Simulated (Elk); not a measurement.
# Second-order optical response of BAs

Aim: the second-order susceptibility of BAs, which has no centre of inversion.

Main program and level: Elk 11.2.3 (patched build); DFT, PBE, all-electron APW+lo, Dirac cores, scalar-relativistic bands, independent-particle optical response without local fields.

## Step 1: The starting structure

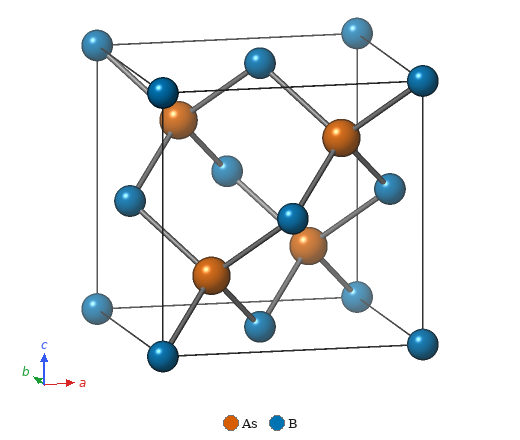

The starting structure, seen slightly off an axis (arsenic orange, boron blue). This picture shows the conventional cell, with its axes. Bonds to atoms that aren't drawn are left out. Some periodic images of atoms are drawn too.

## Step 2: Ground state

First the ground state: is it a metal or has it a gap?

This step: DFT, PBE, all-electron APW+lo, Dirac cores, scalar-relativistic bands, ground state (Elk 11.2.3 (patched build)).

Input file elk.in:

```
tasks
  0
  120

xctype
  20

nempty
  14

lorbcnd
  .true.

rgkmax
  7.0

swidth
  0.0018375

maxscl
  100

epsengy
  1e-05

sppath
  './'

avec
  0.000000000000 4.513610848669 4.513610848669
  4.513610848669 0.000000000000 4.513610848669
  4.513610848669 4.513610848669 0.000000000000

atoms
  2
  'As.in'
  1
  0.750000000000 0.750000000000 0.750000000000   0.000 0.000 0.000
  'B.in'
  1
  0.000000000000 0.000000000000 0.000000000000   0.000 0.000 0.000

ngridk
  12 12 12
```

Started as:

```console
OMP_NUM_THREADS=4 elk
```

Numbers of over 12 decimals in the logs are rounded to 6 here.

The log of the run:

```text
┌─────────────────────────┐
│ Elk code version 11.2.3 │
└─────────────────────────┘

All units are atomic (Hartree, Bohr, etc.)

┌─────────────────────────────────────────────────┐
│ Ground-state run starting from atomic densities │
└─────────────────────────────────────────────────┘

Lattice vectors :
   0.000000000       4.513610849       4.513610849
   4.513610849       0.000000000       4.513610849
   4.513610849       4.513610849       0.000000000

Reciprocal lattice vectors :
 -0.6960264761      0.6960264761      0.6960264761
[...]
species : 1 (As)
   atom 1                    :    31.14782461     (  0.4734187921E-03)
  species : 2 (B)
   atom 1                    :    3.624722898     (  0.1879674291E-03)
 total in muffin-tins        :    34.77254751
 total calculated charge     :    37.99967049
 total charge                :    38.00000000
 error                       :   0.3295094009E-03

┌──────────────────────────────┐
│ Self-consistent loop stopped │
└──────────────────────────────┘

Warning : core states of species 1 leak from the muffin-tin :   0.4734187921E-03

Warning : core states of species 2 leak from the muffin-tin :   0.1879674291E-03

Wrote STATE.OUT
[key lines of the parts left out:]
total energy                :     -2285.9474260258
```

Elapsed: 23 s, on 4 threads of Arm Neoverse V1, shared host; peak memory 0.09 GiB.

Numbers from this step:

```
total energy           : -2286 Ha
Fermi energy           : 8.502 eV
DOS at the Fermi level : 1.46e-6 states/eV/cell
gap on the k-mesh      : 1.196 eV
direct gap on the mesh : 3.281 eV
```

There is a gap, 1.20 eV on this mesh (points off the mesh can give less).

## Step 3: Independent particles

With the density converged, the vertical transitions are summed over the zone.

This step: DFT, PBE, all-electron APW+lo, Dirac cores, scalar-relativistic bands, independent-particle optical response without local fields (Elk 11.2.3 (patched build)).

Changes to elk.in since step 2:

```diff
@@ -1,4 +1,6 @@
 tasks
-  0
-  120
+  121
+
+optcomp
+  1 1
 
@@ -17,9 +19,7 @@
 swidth
-  0.0018375
+  0.0036749
 
-maxscl
-  100
-
-epsengy
-  1e-05
+wplot
+  400 100 0
+  0.0 0.80849
```

Started as:

```console
OMP_NUM_THREADS=4 elk
```

The log of the run:

```text
┌─────────────────────────────────┐
│ Elk code version 11.2.3 started │
└─────────────────────────────────┘

Info(readinput): the functional depends on the density's gradient
 muffin-tin radial points multiplied by    2.00000
 (not where nrmtscf is given)

┌────────────────────┐
│ Current task : 121 │
└────────────────────┘
Info(checkmt): changed muffin-tin radius of species 1 (As) from   2.4000 to   2.2051
Info(checkmt): changed muffin-tin radius of species 2 (B) from   1.8000 to   1.6538

Info(findsymcrys): atomic basis shift (lattice) :
  0.2500000000      0.2500000000      0.2500000000
See GEOMETRY.OUT for new atomic positions

Info(dielectric):
 dielectric tensor written to EPSILON_ij.OUT
 optical conductivity written to SIGMA_ij.OUT
 for components
  i = 1, j = 1

┌──────────────────┐
│ Elk code stopped │
└──────────────────┘
```

Run time: 2.3 s. Hardware: 4 threads; peak memory 0.04 GiB.

Numbers from this step:

| Property | Result |
| --- | --- |
| electronic dielectric constant ε∞, mean over x, y and z (by symmetry where fewer were run) | 10.07 |
| main peak of Im epsilon, first axis | 5.547 eV |

The Im ε, E ∥ x has structure finer than the step of the table below, so its rows give means over 2 eV, whole bins alone (the curve runs from 0 to 21.9 eV). Peaks (eV: height): 5.6: 42.7, 6.5: 27.2.

Values under the direct gap are tails of Lorentzian lines. Table of Im ε, E ∥ x by photon energy; means over each step:

| photon energy (eV) | Im ε, E ∥ x |
| --- | --- |
| 2 | 0.235 |
| 4 | 8.98 |
| 6 | 20.8 |
| 8 | 5.95 |
| 10 | 2.46 |
| 12 | 1.51 |
| 14 | 0.940 |
| 16 | 0.603 |
| 18 | 0.419 |
| 20 | 0.298 |

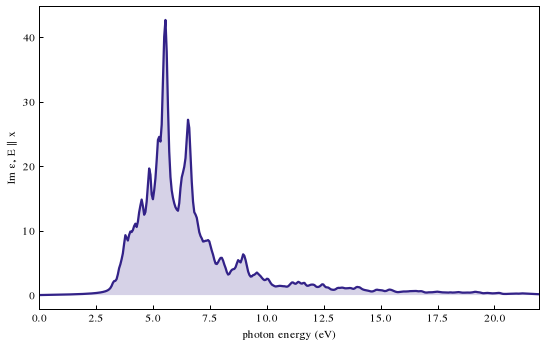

Im ε, E ∥ x against photon energy.

## Step 4: Second-harmonic generation

The second-order response, which needs sums over three bands.

This step: DFT, PBE, all-electron APW+lo, Dirac cores, scalar-relativistic bands, independent-particle second-harmonic generation (Elk 11.2.3 (patched build)).

Changes to elk.in since step 3:

```diff
@@ -1,6 +1,6 @@
 tasks
-  121
+  125
 
 optcomp
-  1 1
+  1 2 3
 
@@ -19,7 +19,7 @@
 swidth
-  0.0036749
+  0.0018375
 
 wplot
-  400 100 0
-  0.0 0.80849
+  240 100 0
+  0.0 0.2205
```

Started as:

```console
OMP_NUM_THREADS=4 elk
```

The log of the run:

```text
┌─────────────────────────────────┐
│ Elk code version 11.2.3 started │
└─────────────────────────────────┘

Info(readinput): the functional depends on the density's gradient
 muffin-tin radial points multiplied by    2.00000
 (not where nrmtscf is given)

┌────────────────────┐
│ Current task : 125 │
└────────────────────┘
Info(checkmt): changed muffin-tin radius of species 1 (As) from   2.4000 to   2.2051
Info(checkmt): changed muffin-tin radius of species 2 (B) from   1.8000 to   1.6538

Info(findsymcrys): atomic basis shift (lattice) :
  0.2500000000      0.2500000000      0.2500000000
See GEOMETRY.OUT for new atomic positions

Info(nonlinopt):
 Following the convention in Phys. Rev. B 48, 11705 (1993) and
 Phys. Rev. B 53, 10751 (1996), the second-order response
 functions χ_II(-2ω;ω,ω), η_II(-2ω;ω,ω) and i/2ω σ_II(-2ω;ω,ω)
 were written to the files CHI_II_2WWW_abc.OUT,
 ETA_II_2WWW_abc.OUT and SIGMA_II_2WWW_abc.OUT, respectively

 The total second-order response function χ(-2ω;ω,ω) was
 written to the file CHI_2WWW_abc.OUT

 This was done for Cartesian components :
  a = 1, b = 2, c = 3

┌──────────────────┐
│ Elk code stopped │
└──────────────────┘
```

It took 2.5 s on 4 threads; peak memory 0.04 GiB.

Read-outs, printed or worked out from the files:

- largest chi(2) component at low energy: 37.67 pm/V
- largest chi(2) at a resonance: 470.5 pm/V

Table of |χ(2)(−2ω;ω,ω)|, xyz by pump photon energy:

| pump photon energy (eV) | \|χ(2)(−2ω;ω,ω)\|, xyz (pm/V) |
| --- | --- |
| 0.5 | 40.8 |
| 1.0 | 53.6 |
| 1.5 | 95.9 |
| 2.0 | 383 |
| 2.5 | 284 |
| 3.0 | 363 |
| 3.5 | 298 |
| 4.0 | 72.1 |
| 4.5 | 96.7 |
| 5.0 | 35.6 |
| 5.5 | 92.8 |

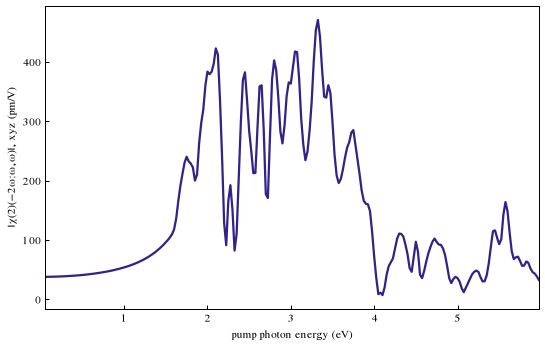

|χ(2)(−2ω;ω,ω)|, xyz, plotted against pump photon energy.

## Step 5: Outcome

- electronic dielectric constant ε∞, mean over x, y and z (by symmetry where fewer were run) (independent particles): 10.1
- main peak of Im epsilon, first axis: 5.55 eV
- largest chi(2) component at low energy (second-harmonic generation, xyz): 37.7 pm/V

In words: The largest component at low energy is 37.7 pm/V; the highest resonance of the components run reaches 470 pm/V on the program's fine grid, a height that hangs on mesh and broadening. Excitons and phonon-assisted transitions are missing, and so are local fields; PBE gaps are as a rule too small, which pulls the onset down and ε∞ up. The sum runs over mesh points, so small or evenly spaced maxima can still be ripples of the mesh. These are independent-particle sums without local fields or excitons, and a gap that is too small makes χ(2) too large.

[Machine, clock and banner lines and Python warnings are left out of the logs.]

[Logs are printed without paths, hosts, clocks, repeated set-up lines and the standing remarks that a program may print on its own settings, such as how far it seeks lower states.]

[Hosts, paths, dates, database ids (printed as entryN), source tags and the programs' standing remarks are cut or masked in the printed files.]
